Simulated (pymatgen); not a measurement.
# X-ray and neutron powder patterns of K₂CoF₄

K₂CoF₄ in the tetragonal space group I4/mmm; a = 4.125 Å and c = 13.218 Å (computed by DFT). Both patterns were computed from this one structure by kinematic theory, for Mo Kα radiation (0.7107 Å) and neutrons of 1.494 Å (nuclear scattering alone). The axis d doesn’t depend on the wavelength, so lines of the same planes stand at the same place.

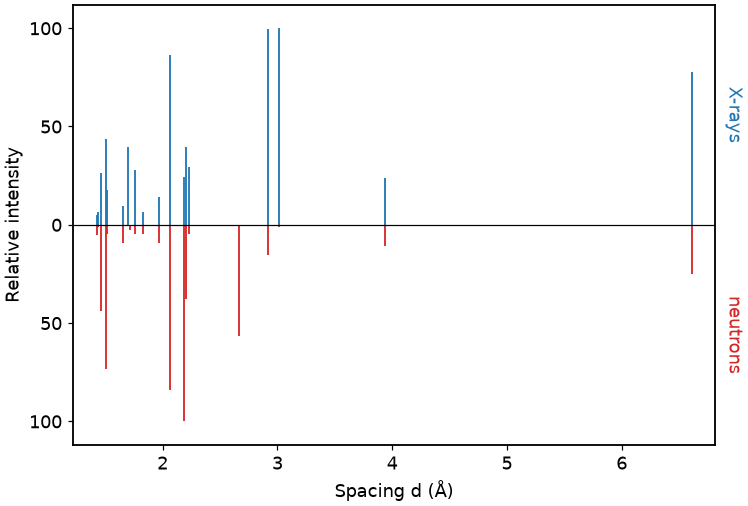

In the range that both cover, (103) (d = 3.011 Å) is the strongest line with X-rays and (114) (d = 2.187 Å) with neutrons. (114) goes from 24 % with X-rays to 100 % with neutrons. (103) goes from 100 % with X-rays to 1 % with neutrons. X-rays scatter from electrons, so Co with 27 of them outweighs F with 9, and the atoms' scattering falls off towards small d. Neutrons scatter from nuclei, without such a fall-off, and with scattering lengths that have nothing to do with the number of electrons: 2.5 fm for Co, 3.7 fm for K and 5.7 fm for F. The X-ray pattern was computed with the atoms at rest, the neutron pattern with a B factor of 0.3 Å². Both patterns are scaled to their strongest line in the range shown; lines under about 2 % are missing. Whether K₂CoF₄ takes this structure at room conditions isn't tested here.

Wall times of the underlying runs (pymatgen, K2CoF4), all on 1 thread of Arm Neoverse V2, shared host:

| run | wall time |
| --- | --- |
| X-ray powder pattern | 1.6 s |
| neutron powder pattern | 1.4 s |
